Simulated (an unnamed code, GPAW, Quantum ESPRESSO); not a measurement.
# Angle-resolved view of bilayer AB-type graphene, part 4 of 8

Wanted: the bands by layer, the work function or ionisation potential, and valence spectra of bilayer AB-type graphene.

What experiments report for this system:
- Band energy, crossing of 2p-pi and 2p-sigma bands, below Fermi level: 5.8 eV (UPS, He I; as-grown CVD bilayer on CuNi(111); UPS peak, not momentum resolved; band crossing assigned from literature; bilayer on metal substrate). “Chemically Induced Transformation of CVD-Grown Bilayer Graphene into Single Layer Diamond”, 2019, arxiv:1901.02131.
- Work function, 2 ML region (tentatively 3x3-like interface): 4.42 eV (threshold X-PEEM, erfc fit, Schottky corrected; furnace (CCS) grown on 6H-SiC(000-1), 2 ML region; local region on SiC; value depends on interface chemical state and charge transfer; interface assignment tentative; Schottky-corrected threshold). “Microscopic correlation between chemical and electronic states in epitaxial graphene on SiC(000-1)”, 2011, arxiv:1104.1359.
- Band energy, splitting of the two pi bands at M, lower two branches (uncovered regions): 0.38 eV (ARPES; bilayer graphene on SiC half covered by 1H-TaSe2; 10 K; Lower two branches in a spectrum showing two sets of pi bands; assigned by comparison with as-grown graphene; doped by SiC substrate). “Controlling structure and interfacial interaction of monolayer TaSe2 on bilayer graphene”, 2024, pmc:11018566.

unnamed code, Quantum ESPRESSO 7.5 and GPAW 26.7.0; DFT, LDA, plane-wave PAW, default files, scalar-relativistic (the session's first sound run).

So far, work function, upper face (eV): step 3 (relaxing the atoms) 4.55; step 4 (bands by layer) 4.55. Also gap on the k-mesh (eV): step 2 (the crystal that the slab is cut from) 0.771.

### 5. Quantum ESPRESSO: self-consistent run

This step: DFT, LDA, plane waves, ultrasoft GBRV pseudopotentials, scalar-relativistic (Quantum ESPRESSO 7.5).

The main run's cell is run in Quantum ESPRESSO, with other potentials, to see which digits hang on the program.

Contents of scf.in:

```
&control
  calculation = 'scf'
  prefix = 'pes'
  outdir = './tmp'
  pseudo_dir = './pp'
  tprnfor = .true.
/
&system
  ibrav = 0
  nat = 4
  ntyp = 1
  ecutwfc = 40.0
  ecutrho = 200.0
  occupations = 'smearing'
  nbnd = 16
  smearing = 'fd'
  degauss = 0.00367
/
&electrons
  conv_thr = 4e-09
  mixing_beta = 0.3
  electron_maxstep = 120
  mixing_mode = 'local-TF'
/
ATOMIC_SPECIES
C 12.0110 c_lda_v1.2.uspp.F.UPF
CELL_PARAMETERS angstrom
 2.445006980 -0.000000000 -0.000000000
 -1.222503490 2.117438158 -0.000000000
 -0.000000000 -0.000000000 18.400563633
ATOMIC_POSITIONS crystal
C 0.333333333 0.666666667 0.584530711
C 0.666666667 0.333333333 0.584485418
C 0.666666667 0.333333333 0.415514582
C 0.000000000 0.000000000 0.415469289
K_POINTS automatic
18 18 1 0 0 0
```

The run is started by

```sh
$ OMP_NUM_THREADS=1 mpirun -n 8 pw.x -nk 8 -in scf.in > scf.out
```

The log of the run:

```text
Program PWSCF v.7.5 starts

     This program is part of the open-source Quantum ESPRESSO suite
     for quantum simulation of materials; please cite
         "P. Giannozzi et al., J. Phys.:Condens. Matter 21 395502 (2009);
         "P. Giannozzi et al., J. Phys.:Condens. Matter 29 465901 (2017);
         "P. Giannozzi et al., J. Chem. Phys. 152 154105 (2020);
          URL
     in publications or presentations arising from this work. More details at

     Parallel version (MPI & OpenMP), running on       8 processor cores
     Number of MPI processes:                 8
     Threads/MPI process:                     1

     MPI processes distributed on     1 nodes
     218524 MiB available memory on the printing compute node when the environment starts

     Current dimensions of program PWSCF are:
     Max number of different atomic species (ntypx) = 10
     Max number of k-points (npk) =  40000
     Max angular momentum in pseudopotentials (lmaxx) =  4
     Message from routine setup:
     using ibrav=0 with symmetry is DISCOURAGED, use correct ibrav instead

     K-points division:     npool     =       8
     Subspace diagonalization in iterative solution of the eigenvalue problem:
     a serial algorithm will be used

     G-vector sticks info
     --------------------
     sticks:   dense  smooth     PW     G-vecs:    dense   smooth      PW
     Sum         301     241     85                30733    22017    4113

     Using Slab Decomposition

     bravais-lattice index     =            0
     lattice parameter (alat)  =       4.6204  a.u.
     unit-cell volume          =     642.8632 (a.u.)^3
     number of atoms/cell      =            4
     number of atomic types    =            1
     number of electrons       =        16.00
     number of Kohn-Sham states=           16
     kinetic-energy cutoff     =      40.0000  Ry
     charge density cutoff     =     200.0000  Ry
     scf convergence threshold =      4.0E-09
     mixing beta               =       0.3000
     number of iterations used =            8  local-TF  mixing
     Exchange-correlation= SLA  PZ   NOGX NOGC
                           (   1   1   0   0   0   0   0)

     celldm(1)=   4.620394  celldm(2)=   0.000000  celldm(3)=   0.000000
     celldm(4)=   0.000000  celldm(5)=   0.000000  celldm(6)=   0.000000

     crystal axes: (cart. coord. in units of alat)
               a(1) = (   1.000000  -0.000000  -0.000000 )
               a(2) = (  -0.500000   0.866025  -0.000000 )
               a(3) = (  -0.000000  -0.000000   7.525771 )

     reciprocal axes: (cart. coord. in units 2 pi/alat)
               b(1) = (  1.000000  0.577350  0.000000 )
               b(2) = (  0.000000  1.154701  0.000000 )
               b(3) = (  0.000000  0.000000  0.132877 )

     PseudoPot. # 1 for C  read from file:
     ./pp/c_lda_v1.2.uspp.F.UPF
     Pseudo is Ultrasoft + core correction, Zval =  4.0
     Generated by new atomic code, or converted to UPF format
     Using radial grid of  721 points,  4 beta functions with:
                l(1) =   0
                l(2) =   0
                l(3) =   1
                l(4) =   1
     Q(r) pseudized with  8 coefficients,  rinner =    1.100   1.100   1.100

     atomic species   valence    mass     pseudopotential
     C                 4.00    12.01100     C ( 1.00)

     12 Sym. Ops., with inversion, found ( 6 have fractional translation)

   Cartesian axes

     site n.     atom                  positions (alat units)
         1        C      tau(   1) = (  -0.0000000   0.5773503   4.3990445  )
         2        C      tau(   2) = (   0.5000000   0.2886751   4.3987036  )
         3        C      tau(   3) = (   0.5000000   0.2886751   3.1270678  )
         4        C      tau(   4) = (   0.0000000   0.0000000   3.1267269  )

     number of k points=    37  Fermi-Dirac smearing, width (Ry)=  0.0037
                       cart. coord. in units 2pi/alat
        k(    1) = (   0.0000000   0.0000000   0.0000000), wk =   0.0061728
        k(    2) = (   0.0000000   0.0641500   0.0000000), wk =   0.0370370
        k(    3) = (   0.0000000   0.1283001   0.0000000), wk =   0.0370370
        k(    4) = (   0.0000000   0.1924501   0.0000000), wk =   0.0370370
        k(    5) = (   0.0000000   0.2566001   0.0000000), wk =   0.0370370
        k(    6) = (   0.0000000   0.3207501   0.0000000), wk =   0.0370370
        k(    7) = (   0.0000000   0.3849002   0.0000000), wk =   0.0370370
        k(    8) = (   0.0000000   0.4490502   0.0000000), wk =   0.0370370
        k(    9) = (   0.0000000   0.5132002   0.0000000), wk =   0.0370370
        k(   10) = (   0.0000000  -0.5773503   0.0000000), wk =   0.0185185
        k(   11) = (   0.0555556   0.0962250   0.0000000), wk =   0.0370370
        k(   12) = (   0.0555556   0.1603751   0.0000000), wk =   0.0740741
        k(   13) = (   0.0555556   0.2245251   0.0000000), wk =   0.0740741
        k(   14) = (   0.0555556   0.2886751   0.0000000), wk =   0.0740741
        k(   15) = (   0.0555556   0.3528252   0.0000000), wk =   0.0740741
        k(   16) = (   0.0555556   0.4169752   0.0000000), wk =   0.0740741
[...]
k(   30) = (   0.1666667   0.5452753   0.0000000), wk =   0.0740741
        k(   31) = (   0.2222222   0.3849002   0.0000000), wk =   0.0370370
        k(   32) = (   0.2222222   0.4490502   0.0000000), wk =   0.0740741
        k(   33) = (   0.2222222   0.5132002   0.0000000), wk =   0.0740741
        k(   34) = (   0.2222222   0.5773503   0.0000000), wk =   0.0370370
        k(   35) = (   0.2777778   0.4811252   0.0000000), wk =   0.0370370
        k(   36) = (   0.2777778   0.5452753   0.0000000), wk =   0.0740741
        k(   37) = (   0.3333333   0.5773503   0.0000000), wk =   0.0123457

     Dense  grid:    30733 G-vectors     FFT dimensions: (  24,  24, 160)

     Smooth grid:    22017 G-vectors     FFT dimensions: (  24,  24, 144)

     Initial potential from superposition of free atoms

     starting charge      15.9999, renormalised to      16.0000

     negative rho (up, down):  3.266E-04 0.000E+00
     Starting wfcs are   16 randomized atomic wfcs

     Self-consistent Calculation

     iteration #  1     ecut=    40.00 Ry     beta= 0.30
     Davidson diagonalization with overlap
     ethr =  1.00E-02,  avg # of iterations =  5.6

     negative rho (up, down):  1.993E-06 0.000E+00

[...]
ethr =  3.76E-05,  avg # of iterations =  2.2

     negative rho (up, down):  1.022E-02 0.000E+00

     total energy              =     -46.10783741 Ry
     estimated scf accuracy    <       0.00181873 Ry

     iteration #  8     ecut=    40.00 Ry     beta= 0.30
     Davidson diagonalization with overlap
     ethr =  1.14E-05,  avg # of iterations =  7.6

     negative rho (up, down):  6.808E-03 0.000E+00

     total energy              =     -46.10842391 Ry
     estimated scf accuracy    <       0.00129755 Ry

     iteration #  9     ecut=    40.00 Ry     beta= 0.30
     Davidson diagonalization with overlap
     ethr =  8.11E-06,  avg # of iterations =  5.4

     negative rho (up, down):  3.337E-03 0.000E+00

     total energy              =     -46.10710114 Ry
     estimated scf accuracy    <       0.00256890 Ry

     iteration # 10     ecut=    40.00 Ry     beta= 0.30
     Davidson diagonalization with overlap
     ethr =  8.11E-06,  avg # of iterations =  2.4

     negative rho (up, down):  5.006E-04 0.000E+00

     total energy              =     -46.10736373 Ry
     estimated scf accuracy    <       0.00009947 Ry

     iteration # 11     ecut=    40.00 Ry     beta= 0.30
     Davidson diagonalization with overlap
     ethr =  6.22E-07,  avg # of iterations =  4.8

     negative rho (up, down):  5.686E-04 0.000E+00

     total energy              =     -46.10737728 Ry
     estimated scf accuracy    <       0.00000303 Ry

     iteration # 12     ecut=    40.00 Ry     beta= 0.30
     Davidson diagonalization with overlap
     ethr =  1.90E-08,  avg # of iterations =  2.0

     negative rho (up, down):  1.343E-04 0.000E+00

     total energy              =     -46.10737677 Ry
     estimated scf accuracy    <       0.00000050 Ry

     iteration # 13     ecut=    40.00 Ry     beta= 0.30
     Davidson diagonalization with overlap
     ethr =  3.14E-09,  avg # of iterations =  5.1

     negative rho (up, down):  1.148E-04 0.000E+00

     total energy              =     -46.10737675 Ry
     estimated scf accuracy    <       0.00000018 Ry

     iteration # 14     ecut=    40.00 Ry     beta= 0.30
     Davidson diagonalization with overlap
     ethr =  1.11E-09,  avg # of iterations =  1.9

     negative rho (up, down):  1.197E-04 0.000E+00

     End of self-consistent calculation

          k = 0.0000 0.0000 0.0000 (  2771 PWs)   bands (ev):

   -19.9843 -19.7071  -8.8524  -7.4151  -3.3815  -3.3815  -3.3627  -3.3627
     3.1674   3.6647   4.2947   5.7537   6.4043   8.0602   8.0602   8.1090

          k = 0.0000 0.0642 0.0000 (  2752 PWs)   bands (ev):

   -19.9102 -19.6342  -8.7617  -7.3280  -3.6780  -3.6516  -3.5445  -3.5203
     3.2666   3.7651   4.3965   5.8542   6.4975   8.0943   8.1528   8.3818

          k = 0.0000 0.1283 0.0000 (  2772 PWs)   bands (ev):

   -19.6882 -19.4158  -8.4906  -7.0682  -4.4933  -4.4506  -3.9752  -3.9418
     3.5640   4.0659   4.7018   6.1556   6.7767   8.1318   8.2296   9.0087

          k = 0.0000 0.1925 0.0000 (  2770 PWs)   bands (ev):

   -19.3193 -19.0528  -8.0417  -6.6393  -5.6680  -5.6051  -4.5511  -4.5101
     4.0595   4.5660   5.2109   6.6559   7.2335   8.0785   8.2442   9.0078

          k = 0.0000 0.2566 0.0000 (  2760 PWs)   bands (ev):

   -18.8055 -18.5471  -7.4208  -7.0476  -6.9638  -6.0481  -5.1612  -5.1149
     4.7513   5.2597   5.9229   7.3105   7.5711   7.7121   7.9280   8.1009

          k = 0.0000 0.3208 0.0000 (  2746 PWs)   bands (ev):

   -18.1496 -17.9015  -8.5188  -8.4125  -6.6361  -5.7281  -5.6782  -5.3096
     5.6295   5.8265   6.2560   6.4990   6.8371   7.7169   7.9484   8.3046

          k = 0.0000 0.3849 0.0000 (  2748 PWs)   bands (ev):

   -17.3561 -17.1205 -10.0024  -9.8747  -6.2039  -6.1516  -5.7081  -4.4517
     4.2605   4.9718   6.7053   7.2449   7.5493   7.7759   8.0097   9.3881

          k = 0.0000 0.4491 0.0000 (  2750 PWs)   bands (ev):

   -16.4327 -16.2119 -11.4445 -11.2975  -6.5598  -6.5059  -4.6768  -3.5429
     2.7236   3.4997   7.3166   7.6197   8.0461   8.5716   9.2916  10.6767

          k = 0.0000 0.5132 0.0000 (  2744 PWs)   bands (ev):

[...]
k = 0.0000-0.5774 0.0000 (  2756 PWs)   bands (ev):

[...]
k = 0.0556 0.0962 0.0000 (  2769 PWs)   bands (ev):

[...]
k = 0.0556 0.1604 0.0000 (  2760 PWs)   bands (ev):

[...]
k = 0.0556 0.2245 0.0000 (  2762 PWs)   bands (ev):

[...]
k = 0.0556 0.2887 0.0000 (  2762 PWs)   bands (ev):

[...]
k = 0.0556 0.3528 0.0000 (  2758 PWs)   bands (ev):

[...]
k = 0.0556 0.4170 0.0000 (  2747 PWs)   bands (ev):

[...]
k = 0.0556 0.4811 0.0000 (  2749 PWs)   bands (ev):

[...]
k = 0.1667 0.5453 0.0000 (  2720 PWs)   bands (ev):

[...]
k = 0.2222 0.3849 0.0000 (  2755 PWs)   bands (ev):

[...]
k = 0.2222 0.4491 0.0000 (  2735 PWs)   bands (ev):

[...]
k = 0.2222 0.5132 0.0000 (  2728 PWs)   bands (ev):

[...]
k = 0.2222 0.5774 0.0000 (  2714 PWs)   bands (ev):

   -13.7803 -13.6817 -12.9564 -12.8962  -9.7350  -9.6297  -2.0033  -1.4753
     0.8571   0.8642  10.3905  10.7210  11.2169  11.7912  11.8452  11.9557

          k = 0.2778 0.4811 0.0000 (  2713 PWs)   bands (ev):

   -14.6684 -14.4791 -11.5722 -11.4935 -10.2026 -10.1461  -2.6546  -1.7053
     1.1913   1.6883  10.0777  10.3906  10.5765  11.9247  11.9391  12.4365

          k = 0.2778 0.5453 0.0000 (  2702 PWs)   bands (ev):

   -13.6848 -13.5286 -12.4236 -12.3198 -10.6543 -10.5687  -1.6623  -0.9736
     0.3446   0.7701  10.1200  10.3095  11.6852  12.3223  12.6500  13.0267

          k = 0.3333 0.5774 0.0000 (  2676 PWs)   bands (ev):

   -12.8990 -12.8045 -12.8045 -12.7190 -11.1198 -11.1198  -0.8794  -0.3763
    -0.3763   0.1716  10.0450  10.0450  12.3657  12.6532  12.6532  13.7100

     the Fermi energy is    -0.3763 ev

!    total energy              =     -46.10737682 Ry
     estimated scf accuracy    <          3.5E-09 Ry
     smearing contrib. (-TS)   =      -0.00006287 Ry
     internal energy E=F+TS    =     -46.10731395 Ry

     The total energy is F=E-TS. E is the sum of the following terms:
     one-electron contribution =    -494.47365915 Ry
     hartree contribution      =     250.84796097 Ry
     xc contribution           =     -14.51516503 Ry
     ewald contribution        =     212.03354926 Ry

     convergence has been achieved in  14 iterations

     negative rho (up, down):  1.197E-04 0.000E+00

     Forces acting on atoms (cartesian axes, Ry/au):

     atom    1 type  1   force =     0.00000000   -0.00000000    0.00212125
     atom    2 type  1   force =    -0.00000000   -0.00000000    0.00170302
     atom    3 type  1   force =    -0.00000000   -0.00000000   -0.00170302
     atom    4 type  1   force =     0.00000000    0.00000000   -0.00212125

     Total force =     0.003847     Total SCF correction =     0.000070

     XML data file, charge density, pseudopotentials, collected wavefunctions

     Called by init_run:

     Called by electrons:

     Called by c_bands:

     Called by *egterg:

     Called by h_psi:

     General routines

     Parallel routines

=------------------------------------------------------------------------------=
   JOB DONE.
=------------------------------------------------------------------------------=
```

Numbers from this step:

* free energy: -627.3228 eV
* Fermi energy: -0.3763 eV

### 6. Quantum ESPRESSO: planar potential

pp.x writes the bare plus Hartree potential and average.x takes its planar mean, whose flat part in the vacuum is the vacuum level.

Contents of pp.in:

```
&inputpp
  prefix = 'pes'
  outdir = './tmp'
  filplot = 'v.dat'
  plot_num = 11
/
```

Contents of average.in:

```
1
v.dat
1.0
400
3
3.779
```

The run is started by

```sh
$ OMP_NUM_THREADS=1 pp.x -in pp.in > pp.out
$ OMP_NUM_THREADS=1 average.x < average.in > average.out
```

The log of the run:

```text
[banner, memory and clock lines left out]
Program POST-PROC v.7.5 starts

          URL

     ./tmp/pes.save/

     IMPORTANT: XC functional enforced from input :
     Exchange-correlation= PZ
                           (   1   1   0   0   0   0   0)
     Any further DFT definition will be discarded
     Please, verify this is what you really want

     G-vector sticks info

     negative rho (up, down):  1.197E-04 0.000E+00

     Calling punch_plot, plot_num =  11
     Writing data to file  v.dat
     Message from routine chdens:
     namelist plot not found or invalid, exiting
```

Numbers from this step:

```
work function, upper face : 4.559 eV
work function, lower face : 4.559 eV
```

From the Fermi level. Planar mean, electrostatic potential against z:

| z (Å) | planar mean, electrostatic potential (eV) |
| --- | --- |
| 0 | 4.56 |
| 1 | 4.56 |
| 2 | 4.56 |
| 3 | 4.56 |
| 4 | 4.56 |
| 5 | 4.55 |
| 6 | 4.30 |
| 7 | -3.63 |
| 8 | -16.4 |
| 9 | 3.70 |
| 10 | -1.11 |
| 11 | -22.2 |
| 12 | 3.51 |
| 13 | 4.53 |
| 14 | 4.56 |
| 15 | 4.56 |
| 16 | 4.56 |
| 17 | 4.56 |
| 18 | 4.56 |

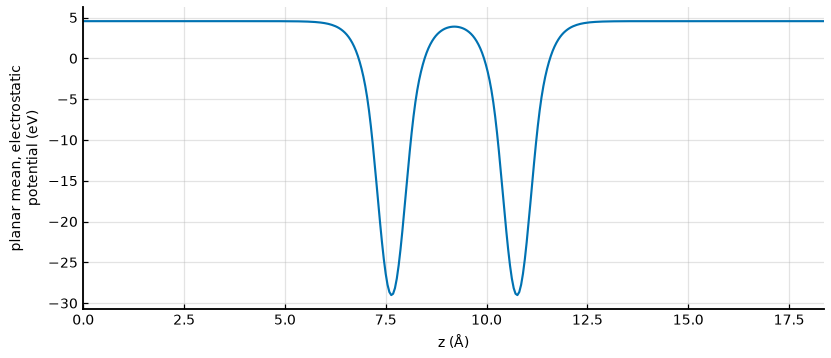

Planar mean, electrostatic potential against z.

(Continued in part 5 of 8.)

[Logs are printed without paths, hosts, clocks, repeated set-up lines and the standing remarks that a program may print on its own settings, such as how far it seeks lower states.]

[Hosts, paths, dates, database ids (printed as entryN), source tags and the programs' standing remarks are cut or masked in the printed files.]

[Maps of the electrostatic potential energy from the unnamed code leave out the sawtooth potential of an applied field or a dipole correction, so their vacuum need not be flat; work functions include it.]
